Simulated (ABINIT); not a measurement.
# Bands of CsI along high-symmetry lines

CsI (space group Pm3̄m, No. 221); a = 4.567 Å. These bands were taken from an LDA calculation by ABINIT (a plane-wave cutoff of 844 eV). Dots are the computed points. Zero is the top of the valence band.

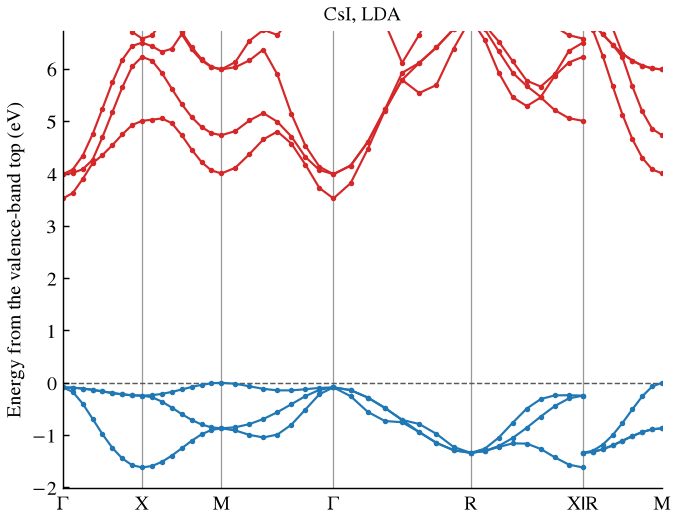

**Where on the path is the highest filled state?** At M.

**Where is the bottom of the conduction band?** At Γ.

**Is the gap on this path direct, and how large is it?** Indirect, 3.52 eV; the smallest vertical gap is 3.61 eV.

LDA as a rule gives too small a gap, so the measured one is probably larger. No spin–orbit coupling is included, which for I changes the bands noticeably.

Measured cost of this study's runs, whether or not they are used above (ABINIT, LDA, CsI, 2 atoms, cutoff 31 Ha), all on 4 MPI ranks of Arm Neoverse V2, shared host:

| run | k-mesh | wall time |
| --- | --- | --- |
| SCF | 4×4×4 | 8.3 s |
| bands | – | 21 s |

Each time is that of one step. Some steps read the files of earlier runs, which need not all be listed here.
